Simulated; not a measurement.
# Run report: TiC, phonon calculation (part 1 of 2)

System: TiC (2 atoms in the cell).
Method: DFT, PBEsol, plane waves, PAW, no spin polarisation.

The structure derives from an entry of the Crystallography Open Database.

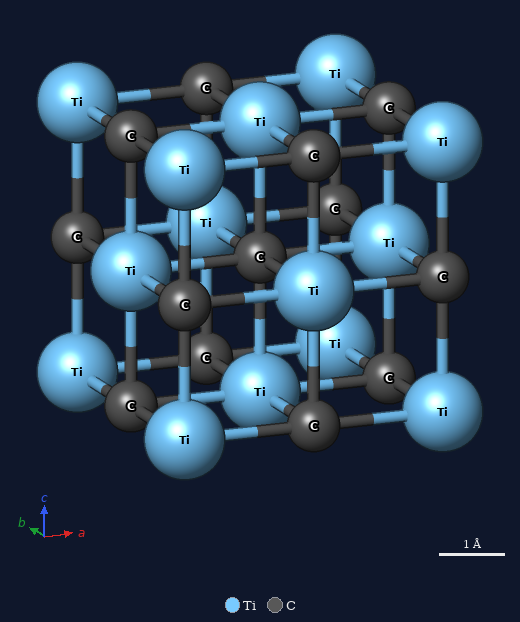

**Figure 1.** The structure (ball-and-stick view of the cell 4 times as large as that of the calculation, set on its symmetry axes, seen slightly off an axis).

Input file:
```yaml
crystal:
  lattice:
    - [0.0, 2.16801549544, 2.16801549544]
    - [2.16801549544, 0.0, 2.16801549544]
    - [2.16801549544, 2.16801549544, 0.0]
  atoms:
    - { symbol: Ti, position: [0.0, 0.0, 0.0] }
    - { symbol: C, position: [0.5, 0.5, 0.5] }
kpoints:
  mp_grid: { grid: [16, 16, 16], shift: [0.5, 0.5, 0.5] }
scf:
  occupations: { method: fermi_dirac, width: 0.1 }
hamiltonian:
  xc: pbesol
  pseudopotentials: { kind: paw }
phonons:
  qmesh: [2, 2, 2]
  qpath:
    path:
      - [0.0, 0.0, 0.0]
      - [0.5, 0.0, 0.5]
      - [0.625, 0.25, 0.625]
      - [0.375, 0.375, 0.75]
      - [0.0, 0.0, 0.0]
      - [0.5, 0.5, 0.5]
      - [0.5, 0.25, 0.75]
      - [0.5, 0.0, 0.5]
    npoints: 6
  temperatures: { t_min: 0, t_max: 1000, t_step: 100 }
```

Run on 2 threads of Arm Neoverse V1, 24 GiB of memory available, shared host.

Launched with:
```bash
dft run input.yaml --threads 2 --pin off --max-ram 5120MiB --backend cpu --events-out ev --progress --plain --runs-dir out
```

Log:
```
Warning: crystal.symmetry: narrowed to the stabiliser of the k-point mesh — unitary ops 48 → 12; excluded 36 operations that carry a point of the 16×16×16 mesh (shift [0.5, 0.5, 0.5]) off the mesh (the run samples exactly the mesh kpoints.mp_grid names, as under crystal.symmetry.detect: false, and its converged state has the mesh's symmetry, not the crystal's; ε∞, the Born charges and the force constants of a linear response (`dielectric:` by the response, `phonons.method: dfpt`) are averaged over those of the crystal's operations that the state keeps within a tolerance, where `mesh_tensors`, `unaveraged_element` or `gamma_mean_max_change_ev_ang2` stands beside them; a row that `dielectric.field_direction` solves alone is averaged likewise, with nothing beside; a Γ-centred mesh of equal divisions is mapped onto itself by every operation and keeps the whole group, as does a half-shifted one under kpoints.further_shifts: images)
Engine: dft, aarch64-unknown-linux-gnu
Pseudopotentials: kind: paw
Pseudopotential: Ti, paw, valence charge 12, recommended cutoff 420 eV (normal), Ti.paw
Pseudopotential: C, paw, valence charge 4, recommended cutoff 420 eV (normal), C.paw
Functional definition: PBEsol
  exchange = pbesol_x
  correlation = pbesol_c
Crystal: 4 atoms, lattice volume = 40.761 Å³
Basis set: ecut = 420 eV, 799 PW (Γ), FFT grids on a1, a2, −a1+a2+a3, exchange–correlation on 48×48×60 points (8 copies of the dense FFT grid, shifted against one another)
Bands: 21, of which v1, the nominal top of the filled ones, is band 16 counted from 1 (15 counted from 0)
Symmetry: 8 space group operations
k-points: 576 of 2048
Non-local potential: Ti, projectors of the file, l = 0: 3, l = 1: 2, l = 2: 3, l = 3: 1
Non-local potential: C, projectors of the file, l = 0: 2, l = 1: 2, l = 2: 1
PAW form: soft (Blöchl's): semilocal exchange-correlation on the pseudo side does not see the compensation charge
PAW frozen core: Ti, regenerated for the run's functional, and the local potential with it (the file was generated under x = pbe(κ = 0.804, μ = 0.2195149727645171), c = pbe(β = 0.06672455060314922))
PAW frozen core: C, regenerated for the run's functional, and the local potential with it (the file was generated under x = pbe(κ = 0.804, μ = 0.2195149727645171), c = pbe(β = 0.06672455060314922))
PAW one-centre angular grid: Ti, 590 points (default); XC on 64 Gauss nodes
PAW one-centre angular grid: C, 110 points (default); XC on 64 Gauss nodes
Initial density: handed on by an earlier stage of this run
Initial wavefunctions: those handed on with the density
Functional: x = pbesol(κ = 0.804, μ = 0.12345679012345678), c = pbesol(β = 0.046)
SCF iter   1: F=—  HF=-5444.820113 eV  |F-HF|=—  |Δ(HF+E_count)|=         —  Δρ=4.32e-7  dr2=3.72e-11  ethr=1.95e-12  ⟨swp⟩=5.9  Hψ=53193  notcnv=0
preconditioner: auto → Kerker (q_TF=auto, 2.620 Å⁻¹)  [metal: Δε(μ)=0.031 eV  Ē_g=7.028 eV  σ=0.100 eV  W_gap=0.08  n_scr=14 (ndim 8)  ℏωp=23.3 eV  f_vac=0.000  D(μ)=0.61/eV (n_scr^D=2)]
SCF iter   2: F=-5444.820113 eV  HF=-5444.820113 eV  |F-HF|=2.73e-12  |Δ(HF+E_count)|=  1.09e-11  Δρ=1.99e-7  dr2=6.79e-12  ethr=1.00e-12  ⟨swp⟩=3.2  Hψ=33059  notcnv=0
SCF 1 converged in 2 iterations: F = -5444.820113 eV  dr2 = 6.79e-12
  greatest PAW one-centre occupation: 0.999 electrons in one spin orbital (limit 2), on the Ti atom at site 2 (counted from 0), in its partial waves of l = 0
Crystal: 2 atoms, lattice volume = 20.381 Å³
Basis set: ecut = 420 eV, 411 PW (Γ), exchange–correlation on 48×48×48 points (8 copies of the dense FFT grid, shifted against one another)
Bands: 12, of which v1, the nominal top of the filled ones, is band 8 counted from 1 (7 counted from 0)
Symmetry: 48 space group operations
k-points: 145 of 4096
Initial density: read from a saved state, or passed on in memory by an earlier SCF of this step, an earlier step, the calling program or the single point that the run made first
Initial wavefunctions: pseudopotential atomic-orbital guess
iter 1 solved again at ethr=7.41e-10 eV; its pass at ethr=3.10e-3 eV (dr2=1.19e-7 eV) is discarded
SCF iter   1: F=—  HF=-2722.409844 eV  |F-HF|=—  |Δ(HF+E_count)|=         —  Δρ=1.28e-5  dr2=1.33e-8  ethr=7.41e-10  ⟨swp⟩=3.0  Hψ=13511  notcnv=0
preconditioner: auto → none  [metal: Δε(μ)=0.013 eV  Ē_g=7.864 eV  σ=0.100 eV  W_gap=0.03  n_scr=8 (ndim 8)  ℏωp=23.3 eV  f_vac=0.000  D(μ)=0.32/eV (n_scr^D=0)]
iter 2 did not close the SCF: its close was put off for the readings that it lacked (scf_convergence_deferred on its scf_iter line)
SCF iter   2: F=-2722.409844 eV  HF=-2722.409844 eV  |F-HF|=3.86e-10  |Δ(HF+E_count)|=   5.87e-7  Δρ=6.03e-6  dr2=2.20e-9  ethr=8.29e-11  ⟨swp⟩=1.1  Hψ=1772  notcnv=0
iter 3 did not close the SCF: its close was put off for the readings that it lacked (scf_convergence_deferred on its scf_iter line)
SCF iter   3: F=-2722.409844 eV  HF=-2722.409844 eV  |F-HF|=9.55e-12  |Δ(HF+E_count)|=  1.48e-10  Δρ=6.18e-7  dr2=2.90e-11  ethr=1.37e-11  ⟨swp⟩=1.0  Hψ=1742  notcnv=0
iter 4 did not close the SCF: its close was put off for the readings that it lacked (scf_convergence_deferred on its scf_iter line)
SCF iter   4: F=-2722.409844 eV  HF=-2722.409844 eV  |F-HF|=0.00e0  |Δ(HF+E_count)|=  5.91e-12  Δρ=4.71e-8  dr2=3.29e-13  ethr=1.00e-12  ⟨swp⟩=1.0  Hψ=1740  notcnv=0
iter 5 did not close the SCF: its close was put off for the readings that it lacked (scf_convergence_deferred on its scf_iter line)
SCF iter   5: F=-2722.409844 eV  HF=-2722.409844 eV  |F-HF|=0.00e0  |Δ(HF+E_count)|=  4.55e-13  Δρ=1.16e-8  dr2=7.11e-15  ethr=1.00e-12  ⟨swp⟩=1.0  Hψ=1740  notcnv=0
SCF iter   6: F=-2722.409844 eV  HF=-2722.409844 eV  |F-HF|=9.09e-13  |Δ(HF+E_count)|=  9.09e-13  Δρ=5.03e-9  dr2=5.45e-15  ethr=1.00e-12  ⟨swp⟩=1.0  Hψ=4060  notcnv=0
SCF 2 converged in 6 iterations: F = -2722.409844 eV  dr2 = 5.45e-15
  greatest PAW one-centre occupation: 0.999 electrons in one spin orbital (limit 2), on the Ti atom at site 0 (counted from 0), in its partial waves of l = 0
phonons: the bands overlap, so this run is a metal and interpolates without the dipole-dipole term. If the crystal is really an insulator or semiconductor, its LO-TO splitting is missing
Symmetry: 2 space group operations
k-points: 576 of 2048 (time reversal used)
iter 1 solved again at ethr=1.47e-7 eV; its pass at ethr=3.10e-3 eV (dr2=4.71e-5 eV) is discarded
SCF iter   1: F=—  HF=-5444.820108 eV  |F-HF|=—  |Δ(HF+E_count)|=         —  Δρ=3.20e-4  dr2=5.42e-5  ethr=1.47e-7  ⟨swp⟩=2.0  Hψ=66398  notcnv=0  defer=1
SCF iter   2: F=—  HF=-5444.820073 eV  |F-HF|=—  |Δ(HF+E_count)|=   3.57e-5  Δρ=1.77e-4  dr2=2.17e-5  ethr=1.47e-7  ⟨swp⟩=1.0  Hψ=12099  notcnv=0  defer=1
SCF iter   3: F=—  HF=-5444.820066 eV  |F-HF|=—  |Δ(HF+E_count)|=   6.36e-6  Δρ=2.95e-5  dr2=9.96e-7  ethr=6.79e-8  ⟨swp⟩=2.0  Hψ=16364  notcnv=0  defer=1
SCF iter   4: F=—  HF=-5444.820065 eV  |F-HF|=—  |Δ(HF+E_count)|=   1.38e-6  Δρ=1.04e-5  dr2=3.27e-8  ethr=3.11e-9  ⟨swp⟩=2.0  Hψ=16278  notcnv=0  defer=1
SCF iter   5: F=—  HF=-5444.820065 eV  |F-HF|=—  |Δ(HF+E_count)|=   7.89e-9  Δρ=1.75e-6  dr2=6.79e-10  ethr=1.02e-10  ⟨swp⟩=2.2  Hψ=17917  notcnv=0  defer=1
SCF iter   6: F=—  HF=-5444.820065 eV  |F-HF|=—  |Δ(HF+E_count)|=  6.46e-11  Δρ=4.07e-7  dr2=5.61e-11  ethr=2.12e-12  ⟨swp⟩=2.3  Hψ=19540  notcnv=0  defer=1
SCF iter   7: F=-5444.820065 eV  HF=-5444.820065 eV  |F-HF|=9.09e-13  |Δ(HF+E_count)|=  1.36e-11  Δρ=8.52e-8  dr2=2.20e-12  ethr=1.00e-12  ⟨swp⟩=5.0  Hψ=43731  notcnv=0
SCF 3 converged in 7 iterations: F = -5444.820065 eV  dr2 = 2.20e-12
Symmetry: 1 space group operations
k-points: 1024 of 2048 (time reversal used)
iter 1 solved again at ethr=6.59e-8 eV; its pass at ethr=3.10e-3 eV (dr2=2.11e-5 eV) is discarded
SCF iter   1: F=—  HF=-5444.820108 eV  |F-HF|=—  |Δ(HF+E_count)|=         —  Δρ=2.82e-4  dr2=1.89e-5  ethr=6.59e-8  ⟨swp⟩=2.0  Hψ=118863  notcnv=0  defer=1
SCF iter   2: F=—  HF=-5444.820077 eV  |F-HF|=—  |Δ(HF+E_count)|=   3.04e-5  Δρ=1.50e-4  dr2=6.06e-6  ethr=5.90e-8  ⟨swp⟩=1.2  Hψ=23432  notcnv=0  defer=1
SCF iter   3: F=—  HF=-5444.820076 eV  |F-HF|=—  |Δ(HF+E_count)|=   1.33e-6  Δρ=1.76e-5  dr2=1.65e-7  ethr=1.89e-8  ⟨swp⟩=2.0  Hψ=29561  notcnv=0  defer=1
SCF iter   4: F=—  HF=-5444.820076 eV  |F-HF|=—  |Δ(HF+E_count)|=   1.39e-7  Δρ=6.07e-6  dr2=1.12e-8  ethr=5.15e-10  ⟨swp⟩=2.0  Hψ=29411  notcnv=0  defer=1
SCF iter   5: F=—  HF=-5444.820076 eV  |F-HF|=—  |Δ(HF+E_count)|=   2.64e-9  Δρ=7.36e-7  dr2=1.50e-10  ethr=3.50e-11  ⟨swp⟩=2.4  Hψ=31673  notcnv=0  defer=1
SCF iter   6: F=—  HF=-5444.820076 eV  |F-HF|=—  |Δ(HF+E_count)|=  5.46e-12  Δρ=2.17e-7  dr2=1.37e-11  ethr=1.00e-12  ⟨swp⟩=2.7  Hψ=33662  notcnv=0  defer=1
SCF iter   7: F=-5444.820076 eV  HF=-5444.820076 eV  |F-HF|=1.82e-12  |Δ(HF+E_count)|=  1.82e-12  Δρ=4.40e-8  dr2=5.82e-13  ethr=1.00e-12  ⟨swp⟩=4.2  Hψ=75527  notcnv=0
SCF 4 converged in 7 iterations: F = -5444.820076 eV  dr2 = 5.82e-13
iter 1 solved again at ethr=8.64e-8 eV; its pass at ethr=3.10e-3 eV (dr2=2.77e-5 eV) is discarded
SCF iter   1: F=—  HF=-5444.820110 eV  |F-HF|=—  |Δ(HF+E_count)|=         —  Δρ=2.16e-4  dr2=2.55e-5  ethr=8.64e-8  ⟨swp⟩=2.0  Hψ=61912  notcnv=0  defer=1
SCF iter   2: F=—  HF=-5444.820079 eV  |F-HF|=—  |Δ(HF+E_count)|=   3.13e-5  Δρ=1.26e-4  dr2=1.01e-5  ethr=7.96e-8  ⟨swp⟩=1.0  Hψ=12113  notcnv=0  defer=1
SCF iter   3: F=—  HF=-5444.820076 eV  |F-HF|=—  |Δ(HF+E_count)|=   2.52e-6  Δρ=2.05e-5  dr2=1.96e-7  ethr=3.15e-8  ⟨swp⟩=2.0  Hψ=16586  notcnv=0  defer=1
SCF iter   4: F=—  HF=-5444.820075 eV  |F-HF|=—  |Δ(HF+E_count)|=   6.84e-7  Δρ=3.14e-6  dr2=6.60e-9  ethr=6.12e-10  ⟨swp⟩=2.0  Hψ=15966  notcnv=0  defer=1
SCF iter   5: F=—  HF=-5444.820075 eV  |F-HF|=—  |Δ(HF+E_count)|=   1.42e-9  Δρ=1.27e-6  dr2=7.08e-10  ethr=2.06e-11  ⟨swp⟩=2.3  Hψ=19201  notcnv=0  defer=1
SCF iter   6: F=—  HF=-5444.820075 eV  |F-HF|=—  |Δ(HF+E_count)|=  1.26e-10  Δρ=2.77e-7  dr2=4.09e-11  ethr=2.21e-12  ⟨swp⟩=2.1  Hψ=15855  notcnv=0  defer=1
SCF iter   7: F=-5444.820075 eV  HF=-5444.820075 eV  |F-HF|=9.09e-13  |Δ(HF+E_count)|=  7.28e-12  Δρ=6.39e-8  dr2=1.21e-12  ethr=1.00e-12  ⟨swp⟩=5.0  Hψ=43771  notcnv=0
SCF 5 converged in 7 iterations: F = -5444.820075 eV  dr2 = 1.21e-12
iter 1 solved again at ethr=8.10e-8 eV; its pass at ethr=3.10e-3 eV (dr2=2.59e-5 eV) is discarded
SCF iter   1: F=—  HF=-5444.820115 eV  |F-HF|=—  |Δ(HF+E_count)|=         —  Δρ=2.23e-4  dr2=2.34e-5  ethr=8.10e-8  ⟨swp⟩=2.0  Hψ=110279  notcnv=0  defer=1
preconditioner: auto → Kerker (q_TF=auto, 2.620 Å⁻¹)  [metal: Δε(μ)=0.030 eV  Ē_g=7.028 eV  σ=0.100 eV  W_gap=0.08  n_scr=14 (ndim 8)  ℏωp=23.3 eV  f_vac=0.000  D(μ)=0.61/eV (n_scr^D=2)]
SCF iter   2: F=—  HF=-5444.820083 eV  |F-HF|=—  |Δ(HF+E_count)|=   3.16e-5  Δρ=1.30e-4  dr2=8.77e-6  ethr=7.33e-8  ⟨swp⟩=1.0  Hψ=21513  notcnv=0  defer=1
SCF iter   3: F=—  HF=-5444.820081 eV  |F-HF|=—  |Δ(HF+E_count)|=   2.32e-6  Δρ=2.10e-5  dr2=1.19e-7  ethr=2.74e-8  ⟨swp⟩=2.0  Hψ=29689  notcnv=0  defer=1
SCF iter   4: F=—  HF=-5444.820080 eV  |F-HF|=—  |Δ(HF+E_count)|=   4.05e-7  Δρ=2.07e-6  dr2=1.28e-9  ethr=3.72e-10  ⟨swp⟩=2.5  Hψ=34420  notcnv=0  defer=1
SCF iter   5: F=—  HF=-5444.820080 eV  |F-HF|=—  |Δ(HF+E_count)|=  5.37e-11  Δρ=6.90e-7  dr2=1.47e-10  ethr=3.99e-12  ⟨swp⟩=2.1  Hψ=35182  notcnv=0  defer=1
SCF iter   6: F=—  HF=-5444.820080 eV  |F-HF|=—  |Δ(HF+E_count)|=  1.18e-11  Δρ=2.00e-7  dr2=1.44e-11  ethr=1.00e-12  ⟨swp⟩=2.1  Hψ=33471  notcnv=0  defer=1
SCF iter   7: F=-5444.820080 eV  HF=-5444.820080 eV  |F-HF|=9.09e-13  |Δ(HF+E_count)|=  1.82e-12  Δρ=3.25e-8  dr2=3.15e-13  ethr=1.00e-12  ⟨swp⟩=4.2  Hψ=73720  notcnv=0
SCF 6 converged in 7 iterations: F = -5444.820080 eV  dr2 = 3.15e-13
Basis set: ecut = 420 eV, 803 PW (Γ), FFT grids on a1, a2, −a2+a3, exchange–correlation on 48×48×72 points (8 copies of the dense FFT grid, shifted against one another)
Bands: 20, of which v1, the nominal top of the filled ones, is band 16 counted from 1 (15 counted from 0)
k-points: 544 of 2048
SCF iter   1: F=—  HF=-5444.820113 eV  |F-HF|=—  |Δ(HF+E_count)|=         —  Δρ=4.33e-7  dr2=3.69e-11  ethr=1.95e-12  ⟨swp⟩=5.8  Hψ=49394  notcnv=0
preconditioner: auto → Kerker (q_TF=auto, 2.620 Å⁻¹)  [metal: Δε(μ)=0.031 eV  Ē_g=6.761 eV  σ=0.100 eV  W_gap=0.08  n_scr=16 (ndim 8)  ℏωp=23.3 eV  f_vac=0.000  D(μ)=0.61/eV (n_scr^D=2)]
SCF iter   2: F=-5444.820113 eV  HF=-5444.820113 eV  |F-HF|=9.09e-13  |Δ(HF+E_count)|=  1.00e-11  Δρ=1.98e-7  dr2=6.41e-12  ethr=1.00e-12  ⟨swp⟩=3.1  Hψ=30677  notcnv=0
SCF 7 converged in 2 iterations: F = -5444.820113 eV  dr2 = 6.41e-12
iter 1 solved again at ethr=1.97e-7 eV; its pass at ethr=3.10e-3 eV (dr2=6.31e-5 eV) is discarded
SCF iter   1: F=—  HF=-5444.820122 eV  |F-HF|=—  |Δ(HF+E_count)|=         —  Δρ=3.48e-4  dr2=6.40e-5  ethr=1.97e-7  ⟨swp⟩=2.0  Hψ=117056  notcnv=0
SCF iter   2: F=—  HF=-5444.820072 eV  |F-HF|=—  |Δ(HF+E_count)|=   4.99e-5  Δρ=1.64e-4  dr2=1.38e-5  ethr=1.97e-7  ⟨swp⟩=1.9  Hψ=23025  notcnv=0
SCF iter   3: F=—  HF=-5444.820069 eV  |F-HF|=—  |Δ(HF+E_count)|=   3.32e-6  Δρ=3.02e-5  dr2=8.10e-7  ethr=4.32e-8  ⟨swp⟩=2.1  Hψ=25532  notcnv=0
SCF iter   4: F=—  HF=-5444.820069 eV  |F-HF|=—  |Δ(HF+E_count)|=   1.60e-7  Δρ=8.69e-6  dr2=3.94e-8  ethr=2.53e-9  ⟨swp⟩=2.0  Hψ=25980  notcnv=0
SCF iter   5: F=—  HF=-5444.820069 eV  |F-HF|=—  |Δ(HF+E_count)|=   1.44e-8  Δρ=2.02e-6  dr2=3.25e-9  ethr=1.23e-10  ⟨swp⟩=2.0  Hψ=27131  notcnv=0
SCF iter   6: F=—  HF=-5444.820069 eV  |F-HF|=—  |Δ(HF+E_count)|=  7.96e-10  Δρ=5.96e-7  dr2=1.31e-10  ethr=1.01e-11  ⟨swp⟩=2.0  Hψ=33402  notcnv=0
SCF iter   7: F=-5444.820069 eV  HF=-5444.820069 eV  |F-HF|=1.82e-12  |Δ(HF+E_count)|=  2.36e-11  Δρ=1.11e-7  dr2=4.86e-12  ethr=1.00e-12  ⟨swp⟩=3.8  Hψ=86211  notcnv=0
SCF 8 converged in 7 iterations: F = -5444.820069 eV  dr2 = 4.86e-12
k-points: 544 of 2048 (time reversal used)
iter 1 solved again at ethr=1.98e-7 eV; its pass at ethr=3.10e-3 eV (dr2=6.32e-5 eV) is discarded
```

The run behind this took 5.8 min of wall time on 2 threads of Arm Neoverse V1. The machine was shared, so the time is rough. The program was a development build.
